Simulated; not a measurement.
# GeH2+ (doublet): one geometry, many settings at a displaced geometry (v2)

Aim: run GeH2+ (doublet) at one geometry under a spread of methods and options, and see what each costs and gives.

The runs use an electronic-structure code, Gaussian basis; the settings change from run to run.

16 further runs of the same task are left out: 4 for a known fault of the program, 3 that didn't finish, 9 set aside as unsound or not needed.

### 1 The geometry

The geometry is a PBE0/def2-TZVP stationary point (not a proven minimum) with its atoms shifted at random (size 0.100 Å). No spin-orbit coupling is included. The filled d shell of Ge may be among the frozen orbitals whatever the setting's name suggests; the logs give the count.

3 atoms, charge 1, spin multiplicity 2.

Atoms are counted from 1 here; the program's logs count them from 0.

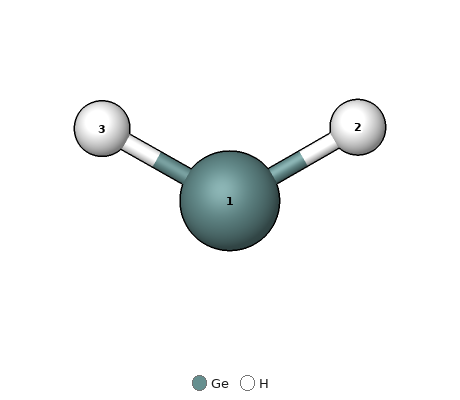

The geometry (germanium teal, hydrogen white); atoms are numbered from 1 in the order of the file.

Coordinates:

```xyz
3
charge 1, multiplicity 2
Ge    0.0034   -0.0204   -0.0002
H    -0.1615    0.7530   -1.3385
H    -0.0848    0.7206    1.3531
```

### 2 CISD/def2-TZVP

The input, in.yaml:

```yaml
crystal:
  periodic: [false, false, false]
  atoms:
    - {symbol: Ge, position_ang: [0.003418, -0.020448, -0.000203]}
    - {symbol: H, position_ang: [-0.161457, 0.753045, -1.338471]}
    - {symbol: H, position_ang: [-0.084836, 0.720622, 1.353073]}
basis:
  gaussian: {orbitals: def2-TZVP}
total_charge: 1
magnetization: {spin_polarized: false, initial_magnetization: 1}
correlation: {active_space: {ras: {orbitals: [7, 1, 43], electrons: 15, max_holes: 2, max_particles: 2}, fixed_orbitals: true}}
accuracy: high
```

Launch:

```bash
$ dft run in.yaml --threads 1 --pin off --events-out ev --progress --plain --max-ram 2393MiB
```

The program printed:

```text
Functional definition: HF
  name "HF"
  cite "Fock, Z. Phys. 61, 126 (1930) doi:10.1007/BF01340294"
  parent pbe
  exchange = exact_x
  correlation = 0
864 factors; integrals over basis functions are off by at most 4.7e-9 eV
mean field evaluation 1: about -56495.3458 eV, gradient 8.1e0 eV
mean field evaluation 2: about -56495.3483 eV, gradient 8.1e0 eV
mean field evaluation 4: about -56495.7932 eV, gradient 1.2e0 eV
mean field evaluation 8: about -56495.8026 eV, gradient 1.1e-4 eV
mean field evaluation 16: about -56495.8026 eV, gradient 1.6e-8 eV
mean field -56495.80261750 eV, -2076.1824519628 hartree, gradient 1.6e-8 eV, S^2 0.750000; 0 other end points of the search recorded, 0 dependent functions left out
reference -56495.80261750 eV, -2076.1824519628 hartree; 17, 16 occupied and 43, 44 virtual orbitals, 864 factors
state -56501.35448239 eV, -2076.3864792343 hartree
Total energy: -56501.35448239 eV, -2076.3864792343 hartree
```

Run time: 8.5 s. Hardware: 1 thread of Arm Neoverse V2, shared host.

From the report: 119,667 determinants.

### 3 CCSDT(Q)/B/cc-pVDZ

The input, in.yaml:

```yaml
crystal:
  periodic: [false, false, false]
  atoms:
    - {symbol: Ge, position_ang: [0.003418, -0.020448, -0.000203]}
    - {symbol: H, position_ang: [-0.161457, 0.753045, -1.338471]}
    - {symbol: H, position_ang: [-0.084836, 0.720622, 1.353073]}
basis:
  gaussian: {orbitals: cc-pVDZ}
total_charge: 1
magnetization: {spin_polarized: false, initial_magnetization: 1}
hamiltonian: {xc: {name: r2SCAN}, pseudopotentials: {relativity: none}}
correlation: {method: ccsdt_q_b, electrons: outside_noble_gas, diis_vectors: 2}
scf: {lower_state_search: off}
```

The command is unchanged.

The program printed (excerpt; [...] marks lines left out):

```text
Functional definition: r2SCAN
  name "r2SCAN"
  cite "Furness, Kaplan, Ning, Perdew & Sun, J. Phys. Chem. Lett. 11, 8208 (2020) doi:10.1021/acs.jpclett.0c02405"
  cite "Furness, Kaplan, Ning, Perdew & Sun, J. Phys. Chem. Lett. 11, 9248 (2020) doi:10.1021/acs.jpclett.0c03077"
  parent r2scan
[...]
705 factors; integrals over basis functions are off by at most 1.1e-7 eV
[...]
mean field -56538.80878378 eV, -2077.7628994231 hartree, gradient 6.6e-7 eV, S^2 0.750000; 0 other end points of the search recorded, 0 dependent functions left out
14 core orbitals not correlated: weight in the atoms' cores, before any rotation towards them, 0.999 or more for the frozen orbitals, at most 0.000 for the correlated occupied ones
reference -56494.54172407 eV, -2076.1361149837 hartree; 3, 2 occupied and 20, 21 virtual orbitals, 705 factors
second order -1.72764037 eV of doubles, -0.17238725 eV of singles
cycle   1  -2.26079659 eV  change   -3.6e-1 eV  update   4.8e-2
[...]
cycle  15  -2.45350692 eV  change    1.2e-7 eV  update   5.2e-7
perturbative correction -0.00052102 eV, -0.0000191470 hartree
Total energy: -56496.99575200 eV, -2076.2262988469 hartree
Checks for a lower state left out: stability, starts, cluster_reference, orbital_swaps, neighbouring_geometries, increment
```

Wall time 3 s (1 thread of Arm Neoverse V2, shared host).

From the report: correlation -2.4540 eV; T1 0.025; largest double amplitude 0.06. The orbitals are Kohn-Sham ones, so correlation energy and T1 don't compare with those on Hartree-Fock orbitals.

### 4 CCSDT(Q)/B on ROHF/STO-3G

The input, in.yaml:

```yaml
crystal:
  periodic: [false, false, false]
  atoms:
    - {symbol: Ge, position_ang: [0.003418, -0.020448, -0.000203]}
    - {symbol: H, position_ang: [-0.161457, 0.753045, -1.338471]}
    - {symbol: H, position_ang: [-0.084836, 0.720622, 1.353073]}
basis:
  gaussian: {orbitals: STO-3G}
total_charge: 1
magnetization: {spin_polarized: false, initial_magnetization: 1}
correlation: {method: ccsdt_q_b, electrons: outside_noble_gas}
```

Launched as before.

The program printed (excerpt; [...] marks lines left out):

```text
Functional definition: HF
  name "HF"
  cite "Fock, Z. Phys. 61, 126 (1930) doi:10.1007/BF01340294"
  parent pbe
[...]
227 factors; integrals over basis functions are off by at most 3.7e-8 eV
[...]
mean field -55854.78195295 eV, -2052.6253770398 hartree, gradient 3.6e-6 eV, S^2 0.750000; 2 other end points of the search recorded, 0 dependent functions left out
determinant -55854.78195295 eV, -2052.6253770398 hartree, with singles and doubles -55855.84517502 eV, -2052.6644497304 hartree
determinant -55852.31695930 eV, -2052.5347901939 hartree, with singles and doubles -55853.74754716 eV, -2052.5873633285 hartree
14 core orbitals not correlated: weight in the atoms' cores, before any rotation towards them, 0.979 or more for the frozen orbitals, at most 0.028 for the correlated occupied ones
reference -55854.78195295 eV, -2052.6253770398 hartree; 3, 2 occupied and 3, 4 virtual orbitals, 227 factors
second order -0.66683804 eV of doubles, -0.00216532 eV of singles
cycle   1  -0.90865757 eV  change   -2.4e-1 eV  update   4.6e-2
[...]
cycle  11  -1.08300740 eV  change   -4.6e-8 eV  update   3.2e-7
perturbative correction -0.00022333 eV, -0.0000082071 hartree
Total energy: -55855.86518367 eV, -2052.6651850346 hartree
```

Wall time 0.75 s (1 thread of Arm Neoverse V2, shared host).

From the report: correlation -1.0832 eV; T1 0.010; largest double amplitude 0.07.

### 5 MP2 on ROHF/aug-cc-pVDZ

Edit in.yaml of step 4 so:

```diff
@@ -7,5 +7,5 @@
 basis:
-  gaussian: {orbitals: STO-3G}
+  gaussian: {orbitals: aug-cc-pVDZ}
 total_charge: 1
 magnetization: {spin_polarized: false, initial_magnetization: 1}
-correlation: {method: ccsdt_q_b, electrons: outside_noble_gas}
+correlation: {method: mp2, electrons: valence}
```

Launched as before.

The program printed:

```text
Functional definition: HF
  name "HF"
  cite "Fock, Z. Phys. 61, 126 (1930) doi:10.1007/BF01340294"
  parent pbe
  exchange = exact_x
  correlation = 0
576 factors; integrals over basis functions are off by at most 6.8e-4 eV
mean field evaluation 1: about -56494.5089 eV, gradient 7.0e0 eV
mean field evaluation 2: about -56494.5086 eV, gradient 7.0e0 eV
mean field evaluation 4: about -56494.9620 eV, gradient 5.1e-1 eV
mean field evaluation 8: about -56494.9666 eV, gradient 3.2e-4 eV
mean field -56494.96658793 eV, -2076.1517284427 hartree, gradient 2.0e-6 eV, S^2 0.750000; 0 other end points of the search recorded, 0 dependent functions left out
mean field evaluation 16: about -56495.0257 eV, gradient 1.3e-1 eV
9 core orbitals not correlated: weight in the atoms' cores, before any rotation towards them, 1.000 or more for the frozen orbitals, at most 0.000 for the correlated occupied ones
reference -56494.96658793 eV, -2076.1517284427 hartree; 8, 7 occupied and 37, 38 virtual orbitals, 576 factors
second order -2.20011595 eV of doubles, -0.03384772 eV of singles
Total energy: -56497.20055159 eV, -2076.2338250931 hartree
```

Run time: 0.75 s. Hardware: 1 thread of Arm Neoverse V2, shared host.

### 6 HF/def2-SVP

Edit in.yaml of step 5 so:

```diff
@@ -7,5 +7,7 @@
 basis:
-  gaussian: {orbitals: aug-cc-pVDZ}
+  gaussian: {orbitals: def2-SVP}
 total_charge: 1
 magnetization: {spin_polarized: false, initial_magnetization: 1}
-correlation: {method: mp2, electrons: valence}
+hamiltonian: {xc: hf, pseudopotentials: {relativity: scalar}}
+accuracy: high
+output: {orbitals: {seedname: orbitals}}
```

Launched as before.

The program printed:

```text
Functional definition: HF
  name "HF"
  cite "Fock, Z. Phys. 61, 126 (1930) doi:10.1007/BF01340294"
  parent pbe
  exchange = exact_x
  correlation = 0
742 factors; integrals over basis functions are off by at most 3.9e-9 eV
mean field evaluation 1: about -56954.4133 eV, gradient 7.3e0 eV
mean field evaluation 2: about -56954.4226 eV, gradient 7.3e0 eV
mean field evaluation 4: about -56954.8171 eV, gradient 7.5e-1 eV
mean field evaluation 8: about -56954.8231 eV, gradient 1.0e-3 eV
mean field -56954.82309921 eV, -2093.0511435304 hartree, gradient 1.4e-8 eV, S^2 0.750000; 0 other end points of the search recorded, 0 dependent functions left out
reference -56954.82309921 eV, -2093.0511435304 hartree; 17, 16 occupied and 25, 26 virtual orbitals, 742 factors
Total energy: -56954.82309921 eV, -2093.0511435304 hartree
Relativity: scalar
```

Run time: 0.42 s. Hardware: 1 thread of Arm Neoverse V2, shared host.

### 7 BCCD on ROHF/cc-pVDZ

The input, in.yaml:

```yaml
crystal:
  periodic: [false, false, false]
  atoms:
    - {symbol: Ge, position_ang: [0.003418, -0.020448, -0.000203]}
    - {symbol: H, position_ang: [-0.161457, 0.753045, -1.338471]}
    - {symbol: H, position_ang: [-0.084836, 0.720622, 1.353073]}
basis:
  gaussian: {orbitals: cc-pVDZ, point_charges: [{charge: 0.50, position_ang: [2.551, -0.761, 0.038]}]}
total_charge: 1
magnetization: {spin_polarized: false, initial_magnetization: 1}
correlation: {method: bccd, electrons: outside_noble_gas, diis_vectors: 12}
scf: {lower_state_search: off}
```

The command is unchanged.

The program printed (excerpt; [...] marks lines left out):

```text
Functional definition: HF
  name "HF"
  cite "Fock, Z. Phys. 61, 126 (1930) doi:10.1007/BF01340294"
  parent pbe
[...]
413 factors; integrals over basis functions are off by at most 1.2e-3 eV
[...]
mean field -56492.24966024 eV, -2076.0518831919 hartree, gradient 2.3e-6 eV, S^2 0.750000; 0 other end points of the search recorded, 0 dependent functions left out
14 core orbitals not correlated: weight in the atoms' cores, before any rotation towards them, 1.000 or more for the frozen orbitals, at most 0.000 for the correlated occupied ones
reference -56492.24966024 eV, -2076.0518831919 hartree; 3, 2 occupied and 20, 21 virtual orbitals, 413 factors
second order -1.64296491 eV of doubles, -0.03094176 eV of singles
cycle   1  -2.06307193 eV  change   -3.9e-1 eV  update   5.0e-2
[...]
cycle  10  -2.23335513 eV  change   -3.1e-6 eV  update   3.0e-6
Total energy: -56494.48301538 eV, -2076.1339574791 hartree
Checks for a lower state left out: stability, starts, cluster_reference, orbital_swaps, neighbouring_geometries, increment
```

Wall time 0.42 s (1 thread of Arm Neoverse V2, shared host).

From the report: correlation -2.2334 eV; largest double amplitude 0.06.

### 8 CCSDT on ROHF/6-31G

The input, in.yaml:

```yaml
crystal:
  periodic: [false, false, false]
  atoms:
    - {symbol: Ge, position_ang: [0.003418, -0.020448, -0.000203]}
    - {symbol: H, position_ang: [-0.161457, 0.753045, -1.338471]}
    - {symbol: H, position_ang: [-0.084836, 0.720622, 1.353073]}
basis:
  gaussian: {orbitals: 6-31G}
total_charge: 1
magnetization: {spin_polarized: false, initial_magnetization: 1}
hamiltonian: {pseudopotentials: {relativity: none}}
correlation: {method: ccsdt, electrons: valence, diis_vectors: 4}
output: {forces: true}
```

Launched as before.

The program printed (excerpt; [...] marks lines left out):

```text
Functional definition: HF
  name "HF"
  cite "Fock, Z. Phys. 61, 126 (1930) doi:10.1007/BF01340294"
  parent pbe
[...]
523 factors; integrals over basis functions are off by at most 4.4e-8 eV
[...]
mean field -56486.35032235 eV, -2075.8350865229 hartree, gradient 1.3e-6 eV, S^2 0.750000; 1 other end points of the search recorded, 0 dependent functions left out
determinant -56486.35032235 eV, -2075.8350865229 hartree, with singles and doubles -56491.64139769 eV, -2076.0295299552 hartree
determinant -56484.19587736 eV, -2075.7559121300 hartree, with singles and doubles -56489.80041306 eV, -2075.9618750180 hartree
9 core orbitals not correlated: weight in the atoms' cores, before any rotation towards them, 1.000 or more for the frozen orbitals, at most 0.000 for the correlated occupied ones
reference -56486.35032235 eV, -2075.8350865229 hartree; 8, 7 occupied and 16, 17 virtual orbitals, 523 factors
second order -5.20248526 eV of doubles, -0.01230703 eV of singles
cycle   1  -5.05695000 eV  change    1.6e-1 eV  update   5.5e-2
[...]
cycle  15  -5.35671556 eV  change    4.9e-7 eV  update   8.7e-7
[...]
Total energy: -56491.70703791 eV, -2076.0319421888 hartree
Atom 0 at     0.003418    -0.020448    -0.000203 Å, force     0.036094    -0.235874    -0.128155 eV/Å
Atom 1 at    -0.161457     0.753045    -1.338471 Å, force    -0.019398     0.085617    -0.191529 eV/Å
Atom 2 at    -0.084836     0.720622     1.353073 Å, force    -0.016696     0.150258     0.319684 eV/Å
Dipole moment:    -0.008396     0.050415     0.001643 e Å
```

Wall time 23 s (1 thread of Arm Neoverse V2, shared host); peak memory 0.49 GiB.

From the report: correlation -5.3567 eV; T1 0.010; largest double amplitude 0.06.

### 9 HF/aug-cc-pVDZ

The input, in.yaml:

```yaml
crystal:
  periodic: [false, false, false]
  atoms:
    - {symbol: Ge, position_ang: [0.003418, -0.020448, -0.000203]}
    - {symbol: H, position_ang: [-0.161457, 0.753045, -1.338471]}
    - {symbol: H, position_ang: [-0.084836, 0.720622, 1.353073]}
basis:
  gaussian: {orbitals: aug-cc-pVDZ}
total_charge: 1
magnetization: {spin_polarized: true, initial_magnetization: 1}
hamiltonian: {xc: hf}
scf: {lower_state_search: full}
output: {orbitals: {seedname: orbitals}}
```

The command is unchanged.

The program printed:

```text
Functional definition: HF
  name "HF"
  cite "Fock, Z. Phys. 61, 126 (1930) doi:10.1007/BF01340294"
  parent pbe
  exchange = exact_x
  correlation = 0
576 factors; integrals over basis functions are off by at most 6.8e-4 eV
mean field evaluation 1: about -56494.5155 eV, gradient 6.2e0 eV
mean field evaluation 2: about -56494.5152 eV, gradient 6.2e0 eV
mean field evaluation 4: about -56495.0207 eV, gradient 4.8e-1 eV
mean field evaluation 8: about -56495.0262 eV, gradient 5.8e-4 eV
mean field evaluation 16: about -56494.6422 eV, gradient 3.8e0 eV
mean field evaluation 32: about -56495.0260 eV, gradient 9.1e-2 eV
mean field -56495.02615880 eV, -2076.1539176319 hartree, gradient 6.6e-6 eV, S^2 0.757539; 3 other end points of the search recorded, 0 dependent functions left out
reference -56495.02615880 eV, -2076.1539176319 hartree; 17, 16 occupied and 37, 38 virtual orbitals, 576 factors
Total energy: -56495.02615880 eV, -2076.1539176319 hartree
```

Run time: 0.99 s. Hardware: 1 thread of Arm Neoverse V2, shared host.

From the report: ⟨S²⟩ of the determinant 0.758 (pure doublet: 0.75).

### 10 CCSD(T) on ROHF/cc-pVTZ

The input, in.yaml:

```yaml
crystal:
  periodic: [false, false, false]
  atoms:
    - {symbol: Ge, position_ang: [0.003418, -0.020448, -0.000203]}
    - {symbol: H, position_ang: [-0.161457, 0.753045, -1.338471]}
    - {symbol: H, position_ang: [-0.084836, 0.720622, 1.353073]}
basis:
  gaussian: {orbitals: cc-pVTZ}
total_charge: 1
magnetization: {spin_polarized: false, initial_magnetization: 1}
correlation: {method: ccsd_t, electrons: outside_noble_gas, diis_vectors: 2}
```

Same command.

The program printed (excerpt; [...] marks lines left out):

```text
Functional definition: HF
  name "HF"
  cite "Fock, Z. Phys. 61, 126 (1930) doi:10.1007/BF01340294"
  parent pbe
[...]
433 factors; integrals over basis functions are off by at most 6.8e-4 eV
[...]
mean field -56496.90570482 eV, -2076.2229896742 hartree, gradient 2.7e-6 eV, S^2 0.750000; 1 other end points of the search recorded, 0 dependent functions left out
determinant -56496.90570482 eV, -2076.2229896742 hartree, with singles and doubles -56499.54452622 eV, -2076.3199645717 hartree
determinant -56494.63237182 eV, -2076.1394462273 hartree, with singles and doubles -56497.62761414 eV, -2076.2495193523 hartree
14 core orbitals not correlated: weight in the atoms' cores, before any rotation towards them, 1.000 or more for the frozen orbitals, at most 0.000 for the correlated occupied ones
reference -56496.90570482 eV, -2076.2229896742 hartree; 3, 2 occupied and 54, 55 virtual orbitals, 433 factors
second order -2.00250713 eV of doubles, -0.03102274 eV of singles
cycle   1  -2.55606482 eV  change   -1.8e-1 eV  update   1.7e-2
[...]
cycle  10  -2.56628850 eV  change    1.8e-6 eV  update   2.1e-6
perturbative correction -0.05238184 eV, -0.0019249972 hartree
Total energy: -56499.52437517 eV, -2076.3192240344 hartree
```

Run time: 1.7 s. Hardware: 1 thread of Arm Neoverse V2, shared host.

From the report: correlation -2.6187 eV; T1 0.021; largest double amplitude 0.05.

### 11 The runs in one table

Where basis and cores are those of an earlier UCCSDT(Q)/cc-pVTZ run (-56499.5461 eV), and the state is the same kind, the miss against it is given.

```
                                       level         correlated  functions  energy (eV)  from UCCSDT(Q) (meV)    time
                              CISD/def2-TZVP            valence         60  -56501.3545                         8.5 s
     CCSDT(Q)/B/cc-pVDZ (on r2SCAN orbitals)  outside noble gas         37  -56496.9958                           3 s
                   CCSDT(Q)/B on ROHF/STO-3G  outside noble gas         20  -55855.8652                        0.75 s
                     MP2 on ROHF/aug-cc-pVDZ            valence         54  -56497.2006                        0.75 s
                HF/def2-SVP (relativity set)                            42  -56954.8231                        0.42 s
BCCD on ROHF/cc-pVDZ (beside a point charge)  outside noble gas         37  -56494.4830                        0.42 s
                         CCSDT on ROHF/6-31G            valence         33  -56491.7070                          23 s
                              HF/aug-cc-pVDZ                            54  -56495.0262                        0.99 s
                     CCSD(T) on ROHF/cc-pVTZ  outside noble gas         71  -56499.5244                  21.7   1.7 s
```

### 12 Outcome

```
quantity                                 value
    runs                                     9
quickest  HF/def2-SVP (relativity set), 0.42 s
 slowest             CCSDT on ROHF/6-31G, 23 s
```

Total energies in different bases, with other cores or another treatment of relativity can't be set against each other. CCSDT on ROHF/6-31G took 54 times as long as HF/def2-SVP (relativity set); the jobs differ in more than the method.
